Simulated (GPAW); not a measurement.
# Energy-loss spectra of BeS at finite momentum

What would EELS show for BeS at finite q? The cell comes from an older database entry, whose edges can differ from later determinations, mostly by under a per cent.

Method: DFT, PBE, plane-wave PAW (GPAW data sets), scalar-relativistic, RPA, finite momentum transfer, in GPAW 26.7.0.

The database entry behind the starting cell differs from later determinations by our own check (0.1 to 0.3 % short, probably kX units), so it need not match the best structure at ambient conditions.

## Step 1: Set-up

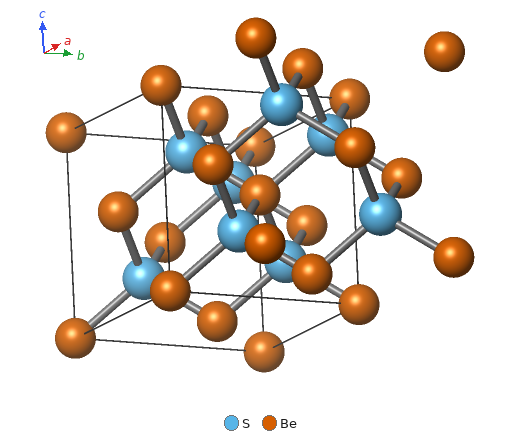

The cell as given, from a free direction (sulfur blue, beryllium orange). 2×1×1 cells are drawn. This picture shows the conventional cell, with its axes. Bonds to atoms that aren't drawn are left out. Some periodic images of atoms are drawn too.

## Step 2: Ground state

The self-consistent density comes first; it also tells whether there is a gap, which decides the occupations and the need for a Drude term.

This step: DFT, PBE, plane-wave PAW (GPAW data sets), scalar-relativistic, ground state (GPAW 26.7.0).

File gs.py:

```python
from ase import Atoms
from ase.dft.bandgap import bandgap
from gpaw import GPAW, PW, FermiDirac

atoms = Atoms(['S', 'Be'],
              cell=[[0.000000000000, 2.425000000000, 2.425000000000],
                    [2.425000000000, 0.000000000000, 2.425000000000],
                    [2.425000000000, 2.425000000000, 0.000000000000]],
              scaled_positions=[[0.750000000000, 0.750000000000, 0.750000000000],
                                [0.000000000000, 0.000000000000, 0.000000000000]],
              pbc=[True, True, True])
atoms.calc = GPAW(mode=PW(500), xc='PBE', kpts={'size': (8, 8, 8), 'gamma': True},
                  occupations=FermiDirac(0.05), maxiter=150, txt='gs.txt')
print('energy (eV)', atoms.get_potential_energy())
print('Fermi level (eV)', atoms.calc.get_fermi_level())
print('valence electrons', atoms.calc.get_number_of_electrons())
print('gap (eV)', bandgap(atoms.calc, output=None)[0])
print('direct gap (eV)', bandgap(atoms.calc, direct=True, output=None)[0])
atoms.calc.write('gs.gpw')
```

Launch:

```bash
OMP_NUM_THREADS=1 python gs.py
```

Numbers of over 12 decimals in the logs are rounded to 6 here.

What it wrote:

```text
__  _  _
 | _ |_)|_||  |
 |__||  | ||/\| - 26.7.0

Versions:
  Python: 3.12.14
  ASE:    3.29.0
  Numpy:  2.5.5
  Scipy:  1.18.1
  Libxc:  7.0.0

Input parameters:
  mode=PW(ecut=500.0),
  kpts=MonkhorstPack(size=(8, 8, 8), gamma=True),
  maxiter=150,
  occupations=Occupations(name='fermi-dirac', width=0.05, fixmagmom=False),
  xc=XC(name='PBE')

Diagonalizing LCAO Hamiltonian
Converting LCAO to pw mode

[...]
|          6 |        10.337 |     0.000 |
|          7 |        10.567 |     0.000 |

Gap: 3.103 eV
Transition (v -> c):
  (s=0, k=0, n=3, [0.00, 0.00, 0.00]) -> (s=0, k=24, n=4, [0.50, 0.50, 0.00])
Direct/indirect transitions are different
Direct gap: 5.644 eV
Transition at: (s=0, k=0, n=3, [0.00, 0.00, 0.00])

--- standard output ---
energy (eV) -9.917998
Fermi level (eV) 6.560038
valence electrons 8.0
gap (eV) 3.103316
direct gap (eV) 5.644377
[key lines of the parts left out:]
Converged in 8 steps
Free energy:      -9.917998
dipole moment: (-1.681659, -1.681659, -1.681659)  # |e|*Ang
```

Run time: 3.6 s. Hardware: 1 thread of Arm Neoverse V2, shared host; peak memory 0.12 GiB.

Numbers from this step:

```
energy                 : -9.918 eV
Fermi energy           : 6.560 eV
gap on the k-mesh      : 3.103 eV
direct gap on the mesh : 5.644 eV
electrons              : 8
```

There is a gap, 3.10 eV on this mesh (points off the mesh can give less).

## Step 3: Bands for the response

The response needs many more empty bands than the density does.

This step: DFT, PBE, plane-wave PAW (GPAW data sets), scalar-relativistic, bands at fixed density (GPAW 26.7.0).

File nscf.py:

```python
from ase.dft.bandgap import bandgap
from gpaw import GPAW, FermiDirac

calc = GPAW('gs.gpw').fixed_density(kpts={'size': (12, 12, 12), 'gamma': True}, nbands=27, convergence={'bands': 21},
                                    occupations=FermiDirac(0.001), txt='nscf.txt')
print('gap (eV)', bandgap(calc, output=None)[0])
print('direct gap (eV)', bandgap(calc, direct=True, output=None)[0])
print('top band over the Fermi level (eV)', min(calc.get_eigenvalues(kpt=k)[20] for k in range(len(calc.get_ibz_k_points()))) - calc.get_fermi_level())
calc.write('full.gpw', mode='all')
```

Launch:

```bash
OMP_NUM_THREADS=1 python nscf.py
```

What it wrote:

```text
Diagonalizing LCAO Hamiltonian
Converting LCAO to pw mode
convergence criteria:
- Maximum integral of absolute [eigenst]ate change: 4e-08 eV^2 / valence electron
maximum number of iterations: 150

SCF iterations
|iter     |      energy | eigst |  dens |
|iter:   1||             | +3.28 |       |
|iter:   2||             | +1.58 |       |
|iter:   3||             | -0.75 |       |
|iter:   4||             | -2.37 |       |
|iter:   5||             | -4.17 |       |
|iter:   6||             | -5.56 |       |
|iter:   7||             | -7.10 |       |
|iter:   8||             | -7.91c|       |
SCF steps: 8
  __  _  _
 | _ |_)|_||  |
 |__||  | ||/\| - 26.7.0

Versions:
  Python: 3.12.14
  ASE:    3.29.0
  Numpy:  2.5.5
  Scipy:  1.18.1
  Libxc:  7.0.0

Input parameters:
  mode=PW(ecut=500.0),
  convergence={'bands': 21},
  gpts=array([18, 18, 18]),
  kpts=MonkhorstPack(size=(12, 12, 12), gamma=True),
  maxiter=150,
  nbands=27,
  occupations=Occupations(name='fermi-dirac', width=0.001, fixmagmom=False),
  parallel={},
  xc=XC(name='PBE')

--- standard output ---
gap (eV) 3.103316
direct gap (eV) 5.644377
top band over the Fermi level (eV) 27.399291
```

The job ended after 19 s (1 thread; peak memory 0.16 GiB).

## Step 4: Loss at finite momentum

The inverse dielectric function at finite momentum is what electrons and inelastic X-rays measure.

This step: DFT, PBE, plane-wave PAW (GPAW data sets), scalar-relativistic, RPA, finite momentum transfer (GPAW 26.7.0).

File eels.py:

```python
import numpy as np
from gpaw.response.df import DielectricFunction

df = DielectricFunction('full.gpw', frequencies={'type': 'nonlinear', 'domega0': 0.03, 'omega2': 8},
                        ecut=60,
                        eta=0.15,
                        nbands=21,
                        txt='df.txt')
for i, q_c in enumerate([[0.0833333333, 0.0000000000, 0.0000000000], [0.2500000000, 0.0000000000, 0.0000000000], [0.5000000000, 0.0000000000, 0.0000000000]]):
    df.get_eels_spectrum(xc='RPA', q_c=np.array(q_c), filename=f'eels_{i}.csv')
```

Launch:

```bash
OMP_NUM_THREADS=1 python eels.py
```

What it wrote:

```text
Using integrator: PointIntegrator
NonLinearFrequencyDescriptor(from 0.000 to 49.462 eV, 464 points)
Nonperiodic BCs:  [False False False]
Using integrator: PointIntegrator
NonLinearFrequencyDescriptor(from 0.000 to 49.462 eV, 464 points)
Nonperiodic BCs:  [False False False]

Calculating chi0 body with:
    Ground state adapter containing:
    Number of spins: 1
    Number of kpoints: 1728
    Number of irreducible kpoints: 72
    Number of completely occupied states: 4
    Number of partially occupied states: 4

    Linear response parametrization:
    q_c: [0.0833333333, 0.0, 0.0]
    Number of frequency points: 464
    Planewave cutoff: 60.0
    Number of bands: 21
    Number of planewaves: 27
    Broadening (eta): 0.15

Integrating chi0 body.

Symmetries of q_c:
    Direct symmetries (Uq -> q): 6
    Indirect symmetries (TUq -> q): 0
In total 6 allowed symmetries.

364 groups of equivalent kpoints. 78.935185% reduction.

Integral kind: spectral function
```

Run time: 11 s. Hardware: 1 thread; peak memory 0.19 GiB.

Numbers from this step:

| Property | Result |
| --- | --- |
| centre of weight of the strongest loss peak in the window | 21.60 eV |

The loss function −Im 1/ε(q,E) has structure finer than the step of the table below, so its rows give means over 2 eV, whole bins alone (the curve runs from 0 to 27.3 eV). Peaks (eV: height): q = 0.19 Å⁻¹ 22.2: 2.97; q = 0.56 Å⁻¹ 22.6: 2.97; q = 1.12 Å⁻¹ 23.3: 1.9.

The momentum lies along (-0.58, 0.58, 0.58); shown as far as the bands summed reach, 27 eV. The loss function −Im 1/ε(q,E) by energy loss; means over each step:

```csv
energy loss (eV),q = 0.19 Å⁻¹,q = 0.56 Å⁻¹,q = 1.12 Å⁻¹
2,0.00169,0.00143,9.7e-4
4,0.00426,0.00427,0.00299
6,0.0294,0.0220,0.0119
8,0.102,0.0642,0.0420
10,0.203,0.154,0.113
12,0.348,0.294,0.193
14,0.528,0.482,0.337
16,0.916,0.794,0.424
18,1.55,1.08,0.467
20,2.04,1.61,0.879
22,2.64,2.54,1.51
24,1.78,1.90,1.61
26,0.858,1.14,1.30
```

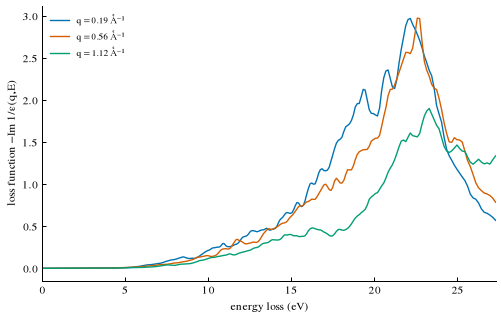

Loss function −Im 1/ε(q,E) against energy loss.

## Step 5: Outcome

- centre of weight of the strongest loss peak in the window (loss at finite momentum, q = 0.19 per Å): 21.6 eV

In words: At q = 0.19 Å⁻¹ the loss function has distinct maxima near 19.4 eV, 20.8 eV and 22.1 eV. Heights and fine structure depend on the k-mesh and the broadening typed. The window ends at 27 eV, and stronger loss can lie above it. Excitons are missing, and the PBE gap sets the onset of loss too low as a rule. Besides steps told in other documents, this task had 1 run with a known fault of program or setting; those not told in a step above aren't shown.

[Machine, clock and banner lines and Python warnings are left out of the logs.]

[Logs are printed without paths, hosts, clocks, repeated set-up lines and the standing remarks that a program may print on its own settings, such as how far it seeks lower states.]

[Hosts, paths, dates, database ids (printed as entryN), source tags and the programs' standing remarks are cut or masked in the printed files.]
